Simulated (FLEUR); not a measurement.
# Energy mapping worked by hand: EuSe

Can a spin model with one coupling foretell the energy of a further order of EuSe?

Method: PBE with U = 6.7 eV, J = 0.7 eV on Eu f; all-electron FLAPW, Dirac cores, scalar-relativistic bands, in FLEUR MaX-R8.1.

## 1. Set-up

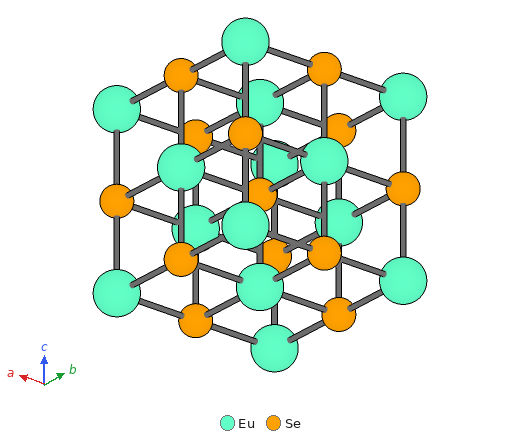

The cell as given, from a free direction (europium green, selenium orange). This picture shows the conventional cell, with its axes. Some periodic images of atoms are drawn too.

## 2. The parallel order

All energies count from this run. The U counters the self-interaction that shrinks the moments of a localised shell.

The file n_mmp_mat seeds the f occupations with whole cubic orbitals by Hund's first rule, so that the U acts from the first pass. inpgen writes inp.xml from crystal.txt; cutoffs, mixing, functional, smearing and local orbitals are then set in the file. The k list default-1 (kpts.xml, not shown) is a Γ-centred 6×6×6 mesh; where the ranks do not divide the number of points, some are split in two of half the weight.

Input file inp.xml:

```
<?xml version="1.0" encoding="UTF-8" standalone="no"?>
<fleurInput fleurInputVersion="0.39">
   <comment>
      EuSe
   </comment>
   <calculationSetup>
      <cutoffs Kmax="3.6" Gmax="10.8" GmaxXC="10.8" numbands="0"/>
      <scfLoop itmax="130" minDistance="0.0001" maxIterBroyd="15" imix="Anderson" alpha="0.05" precondParam="0.0" spinf="2.0" sdNocoIR="T"/>
      <coreElectrons ctail="T" frcor="F" kcrel="0" coretail_lmax="0"/>
      <xcFunctional name="pbe" relativisticCorrections="F"/>
      <magnetism jspins="2"/>
      <soc l_soc="F" theta="0.0" phi="0.0" spav="F"/>
      <expertModes spex="0" secvar="F"/>
      <geometryOptimization l_f="F" forcealpha="1.0" forcemix="BFGS" epsdisp="0.00001" epsforce="0.00001"/>
      <ldaU l_linMix="F" mixParam="0.05" spinf="1.0"/>
   </calculationSetup>
   <cell>
      <bzIntegration valenceElectrons="33.0" mode="hist" fermiSmearingEnergy="0.00293995">
         <kPointListSelection listName="default-1"/>
         <xi:include xmlns:xi="http://www.w3.org/2001/XInclude" href="kpts.xml"> </xi:include>
      </bzIntegration>
      <xi:include xmlns:xi="http://www.w3.org/2001/XInclude" href="sym.xml"> </xi:include>
      <bulkLattice scale="1.0">
         <bravaisMatrix>
            <row-1>    0.0000000000000000     5.8496472186992996     5.8496472186992996</row-1>
            <row-2>    5.8496472186992996     0.0000000000000000     5.8496472186992996</row-2>
            <row-3>    5.8496472186992996     5.8496472186992996     0.0000000000000000</row-3>
         </bravaisMatrix>
      </bulkLattice>
   </cell>
   <atomSpecies>
      <species name="Europium (7.000" element="Eu" atomicNumber="63">
         <mtSphere radius="2.8" gridPoints="925" logIncrement="0.014"/>
         <atomicCutoffs lmax="10" lnonsphr="8"/>
         <electronConfig flipSpins="F">
            <coreConfig>(1s1/2) (2s1/2) (2p1/2) (2p3/2) (3s1/2) (3p1/2) (3p3/2) (4s1/2) (3d3/2) (3d5/2) (4p1/2) (4p3/2) (4d3/2) (4d5/2)</coreConfig>
            <valenceConfig>(5s1/2) (5p1/2) (5p3/2) (6s1/2) (4f5/2) (4f7/2)</valenceConfig>
            <stateOccupation state="(4f5/2)" spinUp="3.0" spinDown="0.0"/>
            <stateOccupation state="(4f7/2)" spinUp="4.0" spinDown="0.0"/>
         </electronConfig>
         <energyParameters s="6" p="6" d="5" f="4"/>
         <ldaU l="3" U="6.7" J="0.7" l_amf="F"/>
         <lo type="SCLO" l="0" n="5" eDeriv="0"/>
         <lo type="SCLO" l="1" n="5" eDeriv="0"/>
      </species>
      <species name="Selenium (Se)" element="Se" atomicNumber="34">
         <mtSphere radius="2.8" gridPoints="925" logIncrement="0.014"/>
         <atomicCutoffs lmax="10" lnonsphr="8"/>
         <electronConfig flipSpins="F">
            <coreConfig>(1s1/2) (2s1/2) (2p1/2) (2p3/2) (3s1/2) (3p1/2) (3p3/2)</coreConfig>
            <valenceConfig>(4s1/2) (3d3/2) (3d5/2) (4p1/2) (4p3/2)</valenceConfig>
            <stateOccupation state="(4p1/2)" spinUp="0.666667" spinDown="0.666667"/>
            <stateOccupation state="(4p3/2)" spinUp="1.333333" spinDown="1.333333"/>
         </electronConfig>
         <energyParameters s="4" p="4" d="3" f="4"/>
      </species>
   </atomSpecies>
   <atomGroups>
      <atomGroup species="Europium (7.000">
         <relPos label="                   1">.0000000000 .0000000000 .0000000000</relPos>
         <force calculate="T" relaxXYZ="TTT"/>
      </atomGroup>
      <atomGroup species="Selenium (Se)">
         <relPos label="                   2">1.000/2.000 1.000/2.000 1.000/2.000</relPos>
         <force calculate="T" relaxXYZ="TTT"/>
      </atomGroup>
   </atomGroups>
   <output dos="F" band="F" slice="F">
      <bandDOS minEnergy="-.5*Htr" maxEnergy="0.5*Htr" sigma="0.015" storeEVData="T"/>
      <plotting iplot="0" polar="F">
         <plot TwoD="T" vec1="  1.0  0.0  0.0" vec2="  0.0  1.0  0.0" vec3="  0.0  0.0  1.0" zero="  0.0  0.0  0.0" file="plot"/>
      </plotting>
      <moessbauerParams electricFieldGradient="F" isomerShift="F" coreHyperfine="F" valenceHyperfine="F"/>
   </output>
</fleurInput>
```

Input file crystal.txt:

```
EuSe
&input film=F cartesian=F /
0.00000000000  3.09550000000  3.09550000000
3.09550000000  0.00000000000  3.09550000000
3.09550000000  3.09550000000  0.00000000000
1.8897261246
1.0 1.0 1.0

2
63 0.00000000000  0.00000000000  0.00000000000 : 7.000
34 0.50000000000  0.50000000000  0.50000000000

&kpt div1=6 div2=6 div3=6 gamma=T /
```

On the command line:

```bash
> OMP_NUM_THREADS=1 inpgen -f crystal.txt > inpgen.log  # inp.xml is then edited as shown
> OMP_NUM_THREADS=1 mpirun -n 4 fleur_MPI > fleur.log
```

Output:

```text
Welcome to FLEUR        (www.flapw.de)
      MaX-Release 8.1          (www.max-centre.eu)

 ========== k-point set info ==========
 Selected k-point list: default-1
 k-point list type: mesh
 6 x 6 x 6
 Number of k points: 16

 [... set-up left out ...]
 Iteration:     1   Distance:       5.02314462 me/bohr^3
 Iteration:     2   Distance:       4.60719610 me/bohr^3
 Iteration:     3   Distance:       2.27424372 me/bohr^3
 Iteration:     4   Distance:       1.06491325 me/bohr^3
 Iteration:     5   Distance:       0.95018677 me/bohr^3
[...]
[... left out ...]
            <freeEnergy value="-13282.8535811054"/>
            <extrapolationTo0K value="-13282.8535811054"/>
         </totalEnergy>
         [... left out ...]
         <ldaUDensityMatrixConvergence>
            <distance spin="1" distance="0.000001"/>
            <distance spin="2" distance="0.000000"/>
         </ldaUDensityMatrixConvergence>
         <densityConvergence units="me/bohr^3">
            <chargeDensity spin="1" distance="0.0000472738"/>
            <chargeDensity spin="2" distance="0.0000453741"/>
            <overallChargeDensity distance="0.0000914741"/>
            <spinDensity distance="0.0000148239"/>
         </densityConvergence>
      </iteration>
```

It took 13 s on 4 MPI ranks of Intel Xeon Platinum 8488C (Sapphire Rapids), shared host; peak memory 0.22 GiB.

Spin moment in the muffin-tin sphere by atom:

```tsv
atom	spin moment in the muffin-tin sphere (μB)
Eu1	6.96
Se2	-0.06
```

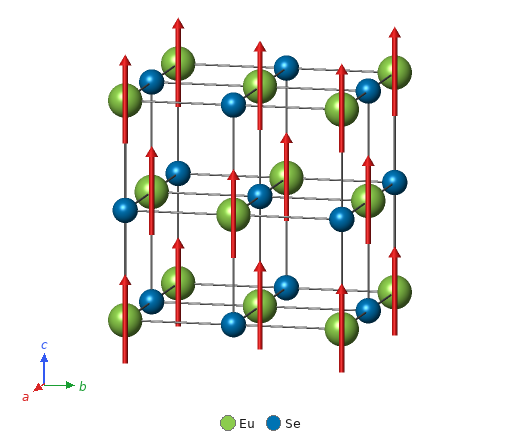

Spin moment in the muffin-tin sphere as arrows, the longest 6.96 μB. Up and down stand for the sign. Arrows give size and sign along the axis of quantisation, drawn up and down the page. Some periodic images of atoms are drawn too.

This step gave:

```
free energy                                                       : -361444.8592 eV
program's band gap on this mesh (in a metal only a level spacing) : 1.585 eV
magnetization                                                     : 7 μB
final state                                                       : ferromagnetic, with opposed induced moments
```

After 16 cycles the largest moment stands at 6.96 μB.

## 3. The orders used for the fit

The other orders were run with the same settings, on meshes that hold the same points. Free energies are divided by the number of Eu atoms; q is in fractions of the reciprocal vectors of the first run's cell.

```tsv
order	atoms	mesh	free energy (eV)	eV per Eu	largest moment (μB)
F +	2	6×6×6	-361444.8592	-361444.8592	6.96
AF q=(0,0,1/2) +-	4	6×6×3	-722889.7215	-361444.8607	6.97
```

## 4. Counting neighbours

With E = −Σ J e_i·e_j over ordered pairs of unit vectors, turning a neighbour from parallel to opposed costs 2J a Eu atom. So an order lies 2 Σ n J over the parallel one, n being the opposed neighbours in each shell.

```tsv
shell	distance (Å)	neighbours	opposed in AF q=(0,0,1/2) +-	opposed in AF q=(0,1/2,1/2) +-
J1	4.38	12	6	8
J2	6.19	6	6	0
```

Only J1 is kept.

## 5. Solving

```
2 × 6 × J1 = -1.5 meV    (AF q=(0,0,1/2) +-)
J1 = -0.12 meV
```

## 6. The test

The couplings now give the orders that were left out:

```
2 × 8 × (-0.12) = -1.9 meV    (AF q=(0,1/2,1/2) +-)
```

The runs themselves:

```tsv
order	atoms	mesh	free energy (eV)	eV per Eu	largest moment (μB)	over the parallel order (meV)	foretold (meV)
AF q=(0,1/2,1/2) +-	4	6×3×6	-722889.7144	-361444.8572	6.96	+2.0	-1.9
```

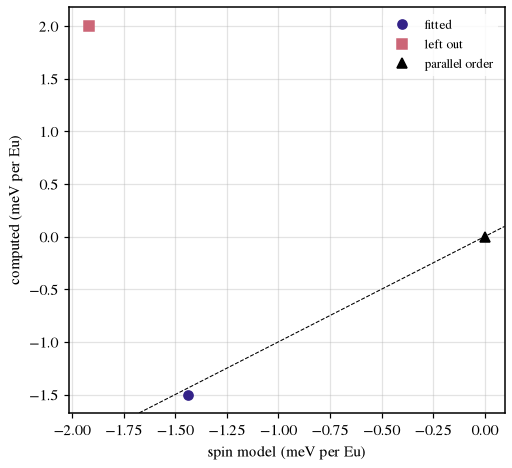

Computed energies of the orders against the model; the dashed line marks agreement.

## 7. One more shell

One try is to add the next shell, though changing moments can also cause the miss. Both differences then fix both couplings, and no order is left for a test.

```
2 × 6 × J1 + 2 × 6 × J2 = -1.5 meV    (AF q=(0,0,1/2) +-)
2 × 8 × J1 = +2.0 meV    (AF q=(0,1/2,1/2) +-)
J1 = +0.12 meV
J2 = -0.25 meV
```

## 8. Results

```
effective coupling of the reversed pairs, counted on J1 (Eu–Eu at 4.38 Å) : -0.12 meV
largest miss on the orders left out                                       : 3.9 meV
J1 with two shells                                                        : 0.12 meV
J2 with two shells                                                        : -0.25 meV
```

What this shows: The model misses the order left out by 3.9 meV, 196 % of the largest distance from the parallel order, so it fails: these couplings alone don't describe the crystal. With the next shell added the couplings are J1 = +0.12 and J2 = -0.25 meV, untested. The largest moments of the orders differ by 0.13 % of the greatest. One difference fixes one number: it sums all reversed shells and need not be the coupling of the nearest one, even in sign. The f shell is half filled, so the spin-only picture is fair.

[Logs and program files are shortened in this print: banners, set-up blocks, solver, clock and traceback lines can be left out without a mark of their own.]

[Logs are printed without paths, hosts, clocks, repeated set-up lines and the standing remarks that a program may print on its own settings, such as how far it seeks lower states.]

[Hosts, paths, dates, database ids (printed as entryN), source tags and the programs' standing remarks are cut or masked in the printed files.]

[Where a cell is said to come from a database of computed structures, the database is the Materials Project.]
